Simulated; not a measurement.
## CdWO4 (P2/c): the dielectric response by several routes

Wanted: ε∞ of CdWO4 (P2/c) from perturbation theory, a sum over states and the RPA step of G0W0, with cost.

Calculated with an electronic-structure code; linear response on LDA, plane waves, PAW.

**Experimental background.**

- ε∞ 4.46 ± 0.01: xx component, along a; generalized infrared ellipsometry; 300 K; bulk crystal (polished single crystals, (001) and (010) cuts) (“Anisotropy, phonon modes, and lattice anharmonicity from dielectric function tensor analysis of monoclinic cadmium tungstate”, 2017, arxiv:1701.00813).

## (1) Starting point

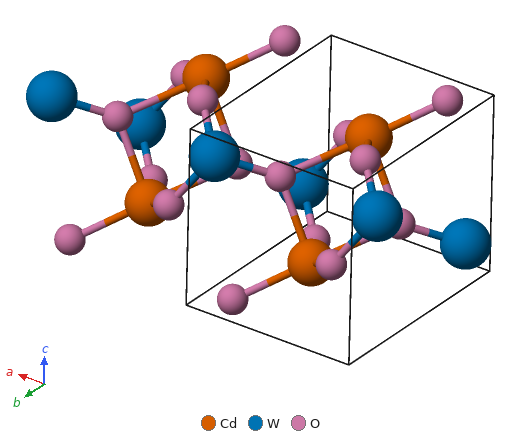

The cell as given, from a free direction (cadmium orange, tungsten blue, oxygen pink). 2×1×1 cells are drawn. Some periodic images of atoms are drawn too.

Structure file:

```cif
data_structure
_symmetry_space_group_name_H-M 'P2/c'
_symmetry_Int_Tables_number 13
_cell_length_a 5.0400
_cell_length_b 5.8701
_cell_length_c 5.0841
_cell_angle_alpha 90.000
_cell_angle_beta 91.476
_cell_angle_gamma 90.000
_cell_volume 150.36
loop_
_atom_site_label
_atom_site_type_symbol
_atom_site_symmetry_multiplicity
_atom_site_Wyckoff_symbol
_atom_site_fract_x
_atom_site_fract_y
_atom_site_fract_z
_atom_site_occupancy
Cd1 Cd 2 f 0.50000 0.69729 0.25000 1
W1 W 2 e 0.00000 0.17855 0.25000 1
O1 O 4 g 0.20180 0.09550 0.95040 1
O2 O 4 g 0.24200 0.37030 0.38390 1
```

The cell and positions come from the Crystallography Open Database and are kept as given unless a step says otherwise. Spin-orbit coupling is left out unless a step names it. The default PAW set here is soft_2. Its files were made with PBE.

## (2) Response to a homogeneous field

ε∞ sets how strongly the crystal screens. Perturbation theory gives it with local fields and without a sum over empty bands.

This step: dielectric response by perturbation theory, LDA, plane waves, PAW.

input.yaml

```yaml
crystal:
  lattice:
    - [5.04, 0.0, 0.0]
    - [0.0, 5.8701, 0.0]
    - [-0.1309573182, 0.0, 5.0824131071]
  atoms:
    - { symbol: Cd, position: [0.5, 0.69729, 0.25] }
    - { symbol: Cd, position: [0.5, 0.30271, 0.75] }
    - { symbol: W, position: [0.0, 0.17855, 0.25] }
    - { symbol: W, position: [0.0, 0.82145, 0.75] }
    - { symbol: O, position: [0.2018, 0.0955, 0.9504] }
    - { symbol: O, position: [0.7982, 0.0955, 0.5496] }
    - { symbol: O, position: [0.7982, 0.9045, 0.0496] }
    - { symbol: O, position: [0.2018, 0.9045, 0.4504] }
    - { symbol: O, position: [0.242, 0.3703, 0.3839] }
    - { symbol: O, position: [0.758, 0.3703, 0.1161] }
    - { symbol: O, position: [0.758, 0.6297, 0.6161] }
    - { symbol: O, position: [0.242, 0.6297, 0.8839] }
kpoints:
  mp_grid: { grid: [4, 4, 4] }
hamiltonian:
  xc: lda
scf:
  occupations: { method: fixed }
dielectric: {}
```

Started as:

```
dft run input.yaml --threads 24 --pin off --max-ram 82944MiB --backend cuda --events-out ev --progress --plain --runs-dir out --devices 1 --max-vram 78GiB
```

Numbers of over 12 decimals in the logs are rounded to 6 here.

Log:

```text
GPUs: using 1 of 1 available (devices: 1).
Engine: dft, aarch64-unknown-linux-gnu
Pseudopotentials: kind: paw
Pseudopotential: Cd, paw, valence charge 20, recommended cutoff 420 eV (normal), Cd.paw
Pseudopotential: W, paw, valence charge 14, recommended cutoff 420 eV (normal), W.paw
Pseudopotential: O, paw, valence charge 6, recommended cutoff 420 eV (normal), O.paw
Functional definition: SPW92
  exchange = slater_x
  correlation = pw_c
concurrent solve slots: 18 of 24 are kept, ahead of what memory takes: no pass of the eigensolver takes more rounds on 18
[...]
Crystal: 12 atoms, lattice volume = 150.365 Å³
Basis set: ecut = 420 eV, 2943 PW (Γ), exchange–correlation on 72×80×72 points (8 copies of the dense FFT grid, shifted against one another)
Bands: 70, of which v1, the nominal top of the filled ones, is band 58 counted from 1 (57 counted from 0)
Symmetry: 4 space group operations
k-points: 36 of 64 (irreducible under 1 space group operation, time reversal used)
Non-local potential: Cd, projectors of the file, l = 0: 3, l = 1: 2, l = 2: 2, l = 3: 1
Non-local potential: W, projectors of the file, l = 0: 3, l = 1: 2, l = 2: 2, l = 3: 1
Non-local potential: O, projectors of the file, l = 0: 2, l = 1: 2, l = 2: 1
PAW form: soft (Blöchl's): semilocal exchange-correlation on the pseudo side does not see the compensation charge
PAW frozen core: Cd, regenerated for the run's functional, and the local potential with it (the file was generated under x = pbe(κ = 0.804, μ = 0.219515), c = pbe(β = 0.066725))
PAW frozen core: W, regenerated for the run's functional, and the local potential with it (the file was generated under x = pbe(κ = 0.804, μ = 0.219515), c = pbe(β = 0.066725))
PAW frozen core: O, regenerated for the run's functional, and the local potential with it (the file was generated under x = pbe(κ = 0.804, μ = 0.219515), c = pbe(β = 0.066725))
PAW one-centre angular grid: Cd, 590 points (default); XC on 64 Gauss nodes
PAW one-centre angular grid: W, 590 points (default); XC on 64 Gauss nodes
PAW one-centre angular grid: O, 110 points (default); XC on 64 Gauss nodes
Initial density: superposition of atomic densities (neutral atoms: chi_scale 0, normalization atom), corrected by the library's trained network
Initial wavefunctions: pseudopotential atomic-orbital guess
[...]
Functional: x = slater, c = lda
SCF iter   1: F=—  HF=-40940.154760 eV  |F-HF|=—  |Δ(HF+E_count)|=         —  Δρ=2.13e-2  dr2=6.40e-1  ethr=1.77e-3  ⟨swp⟩=4.8  Hψ=8765  notcnv=0  defer=347
preconditioner: auto → Resta (q_TF=auto, 2.613 Å⁻¹)  ε∞=6.7  [insulator: Δε(μ)=2.731 eV  Ē_g=11.633 eV  n_scr=40 (ndim 8)  ℏωp=27.8 eV  f_vac=0.057  ε∞_Penn≈6.7]
SCF iter   2: F=—  HF=-40940.023228 eV  |F-HF|=—  |Δ(HF+E_count)|=   1.32e-1  Δρ=7.18e-3  dr2=7.39e-2  ethr=5.51e-4  ⟨swp⟩=2.0  Hψ=3839  notcnv=0  defer=324
[...]
SCF iter  11: F=-40940.008627 eV  HF=-40940.008627 eV  |F-HF|=7.28e-11  |Δ(HF+E_count)|=  7.28e-12  Δρ=2.35e-7  dr2=7.46e-11  ethr=1.00e-12  ⟨swp⟩=10.2  Hψ=7752  notcnv=0
SCF 1 converged in 11 iterations: F = -40940.008627 eV  dr2 = 7.46e-11
  greatest PAW one-centre occupation: 1.000 electrons in one spin orbital (limit 2), on the Cd atom at site 1 (counted from 0), in its partial waves of l = 0
the response reads at least the filled bands of the reference SCF and the lowest empty band at each k-point, and that SCF's band table does not vouch for those bands. The notice of the band table in this run's record says why
[...]
NSCF: frozen V_eff on 1 k-points
[...]
NSCF: frozen V_eff on 1 k-points
[...]
DFPT response loops at Γ: preconditioner auto → Resta (q_TF=auto, 2.613 Å⁻¹)  ε∞=4.5 (no band partly filled); β = 1.00, the filter's whole step (`scf.mixing.beta` (0.50) is not read by the response loops at its default; to damp them type it under 1.00, their step now; it binds the ground state too); Broyden in place of MSR1
── the response to a field inside a basis, on 4×4×4 k-points: an SCF that follows is theirs, and a resumed run solves both again ──
[...]
Bands: 59, of which v1, the nominal top of the filled ones, is band 58 counted from 1 (57 counted from 0)
k-points: 16 of 64
[...]
Eigensolver: Dense (16 Hₖ)
SCF iter   1: F=—  HF=-40939.832819 eV  |F-HF|=—  |Δ(HF+E_count)|=         —  Δρ=9.13e-4  dr2=3.58e-4  ethr=1.00e-1
preconditioner: auto → Resta (q_TF=auto, 2.613 Å⁻¹)  ε∞=9.9  [insulator: Δε(μ)=3.042 eV  Ē_g=9.305 eV  n_scr=40 (ndim 8)  ℏωp=27.8 eV  f_vac=0.052  ε∞_Penn≈9.9]
SCF iter   2: F=—  HF=-40939.832692 eV  |F-HF|=—  |Δ(HF+E_count)|=   1.27e-4  Δρ=3.69e-4  dr2=6.86e-5  ethr=3.09e-7
SCF iter   3: F=—  HF=-40939.832691 eV  |F-HF|=—  |Δ(HF+E_count)|=   5.39e-7  Δρ=1.56e-4  dr2=1.70e-5  ethr=5.91e-8
SCF iter   4: F=—  HF=-40939.832690 eV  |F-HF|=—  |Δ(HF+E_count)|=   1.39e-6  Δρ=5.96e-5  dr2=5.03e-6  ethr=1.47e-8
SCF iter   5: F=—  HF=-40939.832689 eV  |F-HF|=—  |Δ(HF+E_count)|=   1.01e-6  Δρ=1.59e-5  dr2=4.32e-7  ethr=4.34e-9
SCF iter   6: F=—  HF=-40939.832689 eV  |F-HF|=—  |Δ(HF+E_count)|=   3.46e-8  Δρ=1.41e-5  dr2=2.66e-7  ethr=3.73e-10
SCF iter   7: F=-40939.832689 eV  HF=-40939.832689 eV  |F-HF|=6.84e-10  |Δ(HF+E_count)|=   4.24e-8  Δρ=2.27e-6  dr2=1.00e-8  ethr=2.29e-10
SCF 1 converged in 7 iterations: F = -40939.832689 eV  dr2 = 1.00e-8
[...]
DFPT response loops at Γ: preconditioner auto → Resta (q_TF=auto, 2.613 Å⁻¹)  ε∞=4.4 (no band partly filled); β = 1.00, the filter's whole step (`scf.mixing.beta` (0.50) is not read by the response loops at its default; to damp them type it under 1.00, their step now; it binds the ground state too); Broyden in place of MSR1
SCF converged after 11 iterations
Free energy (F): -40940.008627 eV
Harris-Foulkes:  -40940.008627 eV  (|F-HF|=7.28e-11)
Internal energy: -40940.008627 eV  (E = F + TS)
E sigma→0 (E₀):  -40940.008627 eV
Fermi energy:    8.723589 eV
--- Per-component energies (eV) ---
  E_band       = -1375.423856
  E_kinetic    = 3291.751065
  E_local      = -11333.047191  (includes V_loc(G=0)·N_el)
  E_nonlocal   = 494.487528
  E_hartree    = 4733.616311
  E_xc         = -1452.118146
  E_vxc        = -1654.584528  (∫ρ·V_xc dr)
  E_paw        = -25693.170118  (= ΣΔE_a)
  E_vpaw       = -1641.283610  (= ΣTr[D̂ρ^β])
  E_aug_tail   = 0.019780  (compensation charges beyond the density's cutoff)
  E_ewald      = -10984.422672
  E_core_change = 2.874815  (= ΣΔE_core)
  E_smearing   = -0.000000  (= −TS)
  E_closure    = 0.000000  (closes the sum)
  Σ components = -40940.008627   (vs F -40940.008627, Δ=0.00e0)
--- Band table (eV; the first three rows and the last of 36) ---
  k-point 0: bands = [... 54 lower, 8.0801, 8.1974, 8.4067, 8.4594, 12.0845, 12.5327, 12.5437, 12.6940, ... 1 higher]
  k-point 1: bands = [... 54 lower, 8.0345, 8.2602, 8.4431, 8.6719, 12.1042, 12.2077, 12.5020, 12.5033, ... 1 higher]
  k-point 2: bands = [... 54 lower, 8.1625, 8.1625, 8.5980, 8.5980, 12.1223, 12.1223, 12.6005, 12.6005, ... 1 higher]
  k-point 35: bands = [... 54 lower, 7.8819, 7.8819, 8.2753, 8.2753, 12.4184, 12.4184, 12.6572, 12.6572, ... 1 higher]
--- Dielectric response (ions clamped): 3 representative field directions + reference, inside a basis on a mesh of 64 k-points (Σ response iterations 21) ---
  ε∞ (high-frequency dielectric tensor):
        5.155125    -0.000000     0.054683
       -0.000000     4.770034    -0.000000
        0.054683    -0.000000     5.348853
  Born effective charges Z* (e; rows j = field, columns β = displacement):
    site 0:
         3.45202   -0.00000    0.06213
         0.00000    2.65530   -0.00000
        -0.02309   -0.00000    2.65642
    site 1:
         3.45202   -0.00000    0.06213
         0.00000    2.65530   -0.00000
        -0.02309   -0.00000    2.65642
    site 2:
         5.27893   -0.00000    0.00804
        -0.00000    5.62219   -0.00000
         0.28653   -0.00000    7.03543
    site 3:
         5.27893   -0.00000    0.00804
        -0.00000    5.62219   -0.00000
         0.28653   -0.00000    7.03543
    site 4:
        -1.98701   -0.30697    0.75688
        -0.29342   -1.86558   -0.75635
         0.89684   -0.99314   -3.14007
    site 5:
        -1.98701    0.30697    0.75688
         0.29342   -1.86558    0.75635
         0.89684    0.99314   -3.14007
    site 6:
        -1.98701   -0.30697    0.75688
        -0.29342   -1.86558   -0.75635
         0.89684   -0.99314   -3.14007
    site 7:
        -1.98701    0.30697    0.75688
         0.29342   -1.86558    0.75635
         0.89684    0.99314   -3.14007
    site 8:
        -2.37847   -1.19816   -0.79196
        -1.39516   -2.27317   -0.59384
        -1.02856   -0.55934   -1.70586
    site 9:
        -2.37847    1.19816   -0.79196
         1.39516   -2.27317    0.59384
        -1.02856    0.55934   -1.70586
    site 10:
        -2.37847   -1.19816   -0.79196
        -1.39516   -2.27317   -0.59384
        -1.02856   -0.55934   -1.70586
    site 11:
        -2.37847    1.19816   -0.79196
         1.39516   -2.27317    0.59384
        -1.02856    0.55934   -1.70586
  Z* charge neutrality: 1.043e-2 e pre-enforcement
  solved inside a basis spanned on kpoints, on 4×4×4 k-points, its susceptibility summed on 6×6×6: ε∞ is read to err by 2.1e-2, Z* by 5.0e-2 e (field_mesh: kpoints solves on kpoints); Z* is corrected for what the basis lacks
```

Elapsed: 8.8 s, on 1 × NVIDIA GB200 (shared by 2 runs) with 24 threads of Arm Neoverse V2, shared host; peak memory 2.8 GiB.

The column dr2 measures how far the density is from self-consistency, as an energy; F and HF (Harris–Foulkes) agree once it is small.

This step gave:

* stated error of ε∞: 0.021

One over ε∞ averages 0.20, somewhat under the quarter of exact exchange in PBE0.

High-frequency dielectric tensor:

```
5.16 0.00 0.05
0.00 4.77 0.00
0.05 0.00 5.35
```

Born effective charge (e), principal values of the symmetric part by kind of site:

| atom | atoms with these values | low | middle | high | mean |
| --- | --- | --- | --- | --- | --- |
| Cd1 | 2 | 2.66 | 2.66 | 3.45 | 2.92 |
| W3 | 2 | 5.27 | 5.62 | 7.05 | 5.98 |
| O5 | 4 | -3.80 | -2.23 | -0.96 | -2.33 |
| O9 | 4 | -4.09 | -1.36 | -0.91 | -2.12 |

In full for O5:

```
-1.99 -0.31  0.76
-0.29 -1.87 -0.76
 0.90 -0.99 -3.14
```

## (3) Independent-particle spectrum

The independent-particle spectrum shows where the oscillator strength lies, before excitons and local fields.

This step: independent-particle optics on LDA, plane waves, PAW.

input.yaml, as its differences from that of step 2:

```diff
@@ -19,3 +19,3 @@
 kpoints:
-  mp_grid: { grid: [4, 4, 4] }
+  mp_grid: { grid: [6, 4, 6] }
 hamiltonian:
@@ -24,2 +24,4 @@
   occupations: { method: fixed }
-dielectric: {}
+  n_extra_bands: 103
+output:
+  optics: { e_range: [0, 25], de: 0.1, sigma: 0.2 }
```

Log:

```text
[...]
GPUs: using 1 of 1 available (devices: 1).
[...]
Crystal: 12 atoms, lattice volume = 150.365 Å³
Basis set: ecut = 420 eV, 2943 PW (Γ)
Bands: 161, of which v1, the nominal top of the filled ones, is band 58 counted from 1 (57 counted from 0)
Symmetry: 4 space group operations
[...]
k-points: 60 of 144
[...]
SCF iter   1: F=—  HF=-40940.152628 eV  |F-HF|=—  |Δ(HF+E_count)|=         —  Δρ=2.14e-2  dr2=6.41e-1  ethr=1.77e-3  ⟨swp⟩=4.0  Hψ=32034  notcnv=0  defer=5808
[...]
SCF iter   6: F=—  HF=-40940.006452 eV  |F-HF|=—  |Δ(HF+E_count)|=   2.02e-3  Δρ=9.76e-5  dr2=6.67e-6  ethr=2.28e-7  ⟨swp⟩=2.4  Hψ=6252  notcnv=0  defer=5760
[...]
SCF iter   9: F=—  HF=-40940.008109 eV  |F-HF|=—  |Δ(HF+E_count)|=  3.64e-11  Δρ=1.17e-6  dr2=1.24e-9  ethr=1.51e-11  ⟨swp⟩=2.5  Hψ=7060  notcnv=0  defer=5760
[...]
SCF iter  11: F=-40940.008109 eV  HF=-40940.008109 eV  |F-HF|=1.46e-11  |Δ(HF+E_count)|=  7.28e-12  Δρ=3.01e-8  dr2=1.30e-12  ethr=1.00e-12  ⟨swp⟩=12.0  Hψ=68141  notcnv=0
SCF 1 converged in 11 iterations: F = -40940.008109 eV  dr2 = 1.30e-12
[...]
SCF converged after 11 iterations
[...]
k-point 1: bands = [... 54 lower, 7.9546, 8.2478, 8.4105, 8.6089, 12.1587, 12.2223, 12.4973, 12.5299, ... 1 higher]
  k-point 2: bands = [... 54 lower, 8.0350, 8.2711, 8.5000, 8.6775, 12.0655, 12.2035, 12.4885, 12.5849, ... 1 higher]
  k-point 59: bands = [... 54 lower, 7.8818, 7.8818, 8.2752, 8.2752, 12.4184, 12.4184, 12.6571, 12.6571, ... 1 higher]
```

It took 9.9 s on 1 × NVIDIA GB200 (shared by 2 runs) with 24 threads; peak memory 4.7 GiB.

Numbers from this step:

```
ε∞ without local fields (xx, yy, zz)                                   : 6.344, 5.492, 5.802
electrons in the f-sum (xx, yy, zz)                                    : 77.27, 77.25, 76.96
bands in the explicit sum (the static value is completed to all bands) : 161
```

The sum gives ε∞ = 6.34, 5.49 and 5.80 without local fields.

The ε₂ has structure finer than the step of the table below, so its rows give means over 2 eV, whole bins alone (the curve runs from 0 to 25 eV). Peaks (eV: height): xx 4.6: 13.2; yy 4.4: 7.90, 9.9: 4.66; zz 5.2: 9.53, 9.0: 4.78.

Independent particles, no local fields, Gaussian width 0.2 eV. ε₂ against photon energy; means over each step:

| photon energy (eV) | xx | yy | zz |
| --- | --- | --- | --- |
| 2 | 0.0120 | 0.00269 | 0.00687 |
| 4 | 6.90 | 4.13 | 4.41 |
| 6 | 5.16 | 4.65 | 5.62 |
| 8 | 3.53 | 3.60 | 4.10 |
| 10 | 3.63 | 3.96 | 3.45 |
| 12 | 2.34 | 2.39 | 2.10 |
| 14 | 1.77 | 1.91 | 1.91 |
| 16 | 1.71 | 1.80 | 1.84 |
| 18 | 1.31 | 1.39 | 1.55 |
| 20 | 1.23 | 1.27 | 1.32 |
| 22 | 0.991 | 0.929 | 0.928 |
| 24 | 0.813 | 0.810 | 0.752 |

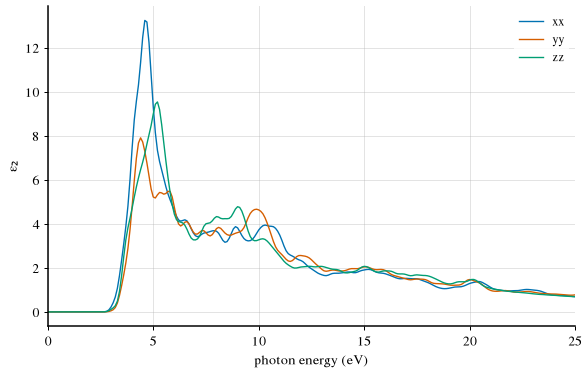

ε₂ against photon energy.

The loss function has structure finer than the step of the table below, so its rows give means over 2 eV, whole bins alone (the curve runs from 0 to 25 eV). Peaks (eV: height): xx 18.5: 0.818, 23.8: 1.01; yy 21.0: 0.947; zz 23.1: 0.992.

Independent particles, no local fields, Gaussian width 0.2 eV. Loss function against photon energy; means over each step:

| photon energy (eV) | xx | yy | zz |
| --- | --- | --- | --- |
| 2 | 1.5e-4 | 5.2e-5 | 1.1e-4 |
| 4 | 0.0394 | 0.0501 | 0.0391 |
| 6 | 0.195 | 0.161 | 0.176 |
| 8 | 0.232 | 0.196 | 0.187 |
| 10 | 0.251 | 0.234 | 0.294 |
| 12 | 0.441 | 0.406 | 0.440 |
| 14 | 0.501 | 0.461 | 0.451 |
| 16 | 0.552 | 0.529 | 0.495 |
| 18 | 0.712 | 0.659 | 0.610 |
| 20 | 0.677 | 0.709 | 0.715 |
| 22 | 0.833 | 0.866 | 0.958 |
| 24 | 0.947 | 0.839 | 0.961 |

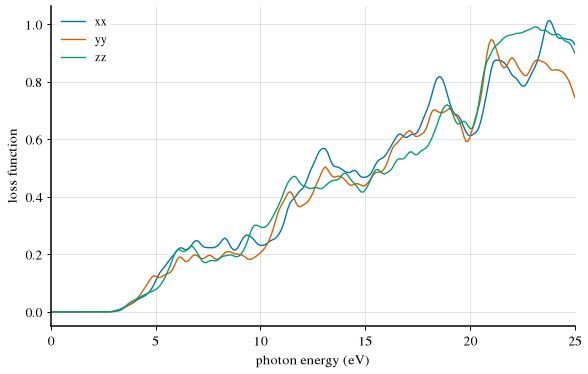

Loss function against photon energy.

## (4) RPA screening from the G0W0 run

Now the one-shot GW correction: screening in the RPA, then the self-energy of the levels asked for.

This step: G0W0 on LDA, plane waves, PAW.

input.yaml, as its differences from that of step 3:

```diff
@@ -19,3 +19,3 @@
 kpoints:
-  mp_grid: { grid: [6, 4, 6] }
+  mp_grid: { grid: [4, 2, 4] }
 hamiltonian:
@@ -24,4 +24,7 @@
   occupations: { method: fixed }
-  n_extra_bands: 103
-output:
-  optics: { e_range: [0, 25], de: 0.1, sigma: 0.2 }
+gw:
+  n_empty_bands: 691
+  ecut_chi: 160.0
+  qp_bands: [v4, c4]
+  qp_kpoints: band_edges
+  screening: { model: contour_deformation }
```

Log:

```text
GPUs: using 1 of 1 available (devices: 1).
[...]
Crystal: 12 atoms, lattice volume = 150.365 Å³
Basis set: ecut = 420 eV, 2943 PW (Γ)
Bands: 70, of which v1, the nominal top of the filled ones, is band 58 counted from 1 (57 counted from 0)
Symmetry: 4 space group operations
[...]
k-points: 20 of 32
[...]
13    60     12.3856   -14.6374    -4.5891   -20.3295  0.7829    13.5049    13.4886  root
    13    61     12.7822   -15.9775    -4.7087   -21.8413  0.7677    13.9588    13.9374  root
[...]
19    59     12.4191   -16.0262    -4.5753   -21.7078  0.7690    13.5441    13.5253  root
    19    60     12.4191   -16.0262    -4.5753   -21.7078  0.7690    13.5441    13.5253  root
    19    61     12.6578   -15.2865    -4.5849   -20.9702  0.7775    13.7741    13.7565  root
    19    62     12.6578   -15.2865    -4.5849   -20.9702  0.7775    13.7741    13.7565  root
[key lines of the parts left out:]
SCF converged after 8 iterations
```

Elapsed: 39 s, on 1 × NVIDIA GB200 (shared by 2 runs) with 24 threads; peak memory 3.6 GiB.

Numbers from this step:

- bands summed: 749
- RPA ε∞ on this mesh (eigenvalues): 4.687, 5.022, 5.229
- plane waves in the screening matrix: 685
- G0W0 gap on the mesh: 4.491 eV
- k of the valence top: 0, -0.5, 0
- k of the conduction bottom: 0, -0.5, 0
- starting gap on the mesh: 2.974 eV
- least direct G0W0 gap on the computed points: 4.491 eV

The gap on the mesh goes from 2.97 eV to 4.49 eV, a correction of +1.52 eV. Between the two edge states, bare exchange in place of the xc potential would open the gap by 10.37 eV, and correlation takes back 8.85 eV.

Mean over the mesh in bins of 0.25 1/Å. The static inverse dielectric function, diagonal by length of q+G:

| length of q+G (Å⁻¹) | static inverse dielectric function, diagonal |
| --- | --- |
| 0.31 | 0.215 |
| 1.03 | 0.365 |
| 1.74 | 0.546 |
| 2.25 | 0.659 |
| 3.01 | 0.779 |
| 3.76 | 0.852 |
| 4.50 | 0.900 |
| 5.00 | 0.924 |
| 5.75 | 0.952 |
| 6.43 | 0.969 |

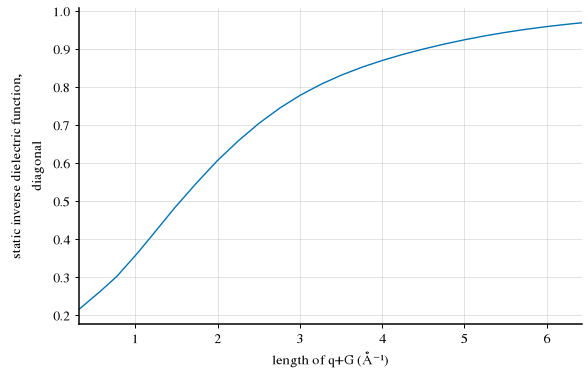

Static inverse dielectric function, diagonal, plotted against length of q+G.

## (5) The values together

Times are wall times on 1 × NVIDIA GB200 (shared by 2 runs) with 24 threads of Arm Neoverse V2, shared host, good to a factor of about two.

| method | mesh | ε∞, low | middle | high | mean | time |
| --- | --- | --- | --- | --- | --- | --- |
| perturbation theory (local fields and xc kernel) | 4×4×4 (response on 64 points) | 4.77 | 5.14 | 5.36 | 5.09 | 8.8 s |
| sum over states (no local fields) | 6×4×6 | 5.49 | 5.80 | 6.34 | 5.88 | 9.9 s |
| RPA with local fields, on the GW mesh | 4×2×4 | 4.69 | 5.02 | 5.23 | 4.98 | 39 s |

## (6) Outcome

```json
{
 "perturbation theory (local fields and xc kernel)": "4.77, 5.14, 5.36",
 "sum over states (no local fields)": "5.49, 5.80, 6.34",
 "RPA with local fields, on the GW mesh": "4.69, 5.02, 5.23"
}
```

Mean Born effective charge: Cd1 2.92, W3 5.98, O5 -2.33, O9 -2.12 e. The ε₂ (xx) has its highest peak at 4.6 eV. The most distinct maxima of the loss function (xx) lie at 18.5 and 23.8 eV, the highest at 23.8 eV. The sum without local fields gives 5.88 in the mean against 5.09 by perturbation theory; local fields lower ε∞ and the xc kernel gives part of it back, though the sum also carries the error of its own mesh. The RPA values on the 4×2×4 mesh average 0.98 times those of perturbation theory (means 4.98 and 5.09). Without the xc kernel RPA should lie a little lower, and the mean does, by little. Against experiment, the principal values 4.77, 5.14 and 5.36 of the first method stand beside the measured 4.46 ± 0.01 (xx component, along a, 2017). LDA usually puts the gap too low, which tends to raise ε∞. Ions are clamped, so the lattice part of the static constant is not in these numbers.

[Paths, hosts, dates, memory and timing lines, banners, echoed tables and standing remarks are left out of the program output.]

[Logs are printed without paths, hosts, clocks, repeated set-up lines and the standing remarks that a program may print on its own settings, such as how far it seeks lower states.]

[Runs of the session that timed out or met a known fault of the program may be left out.]

[Cells called generated may have been cut or substituted from an entry of the Crystallography Open Database or the Materials Project.]

[Hosts, paths, dates, database ids (printed as entryN), source tags and the programs' standing remarks are cut or masked in the printed files.]
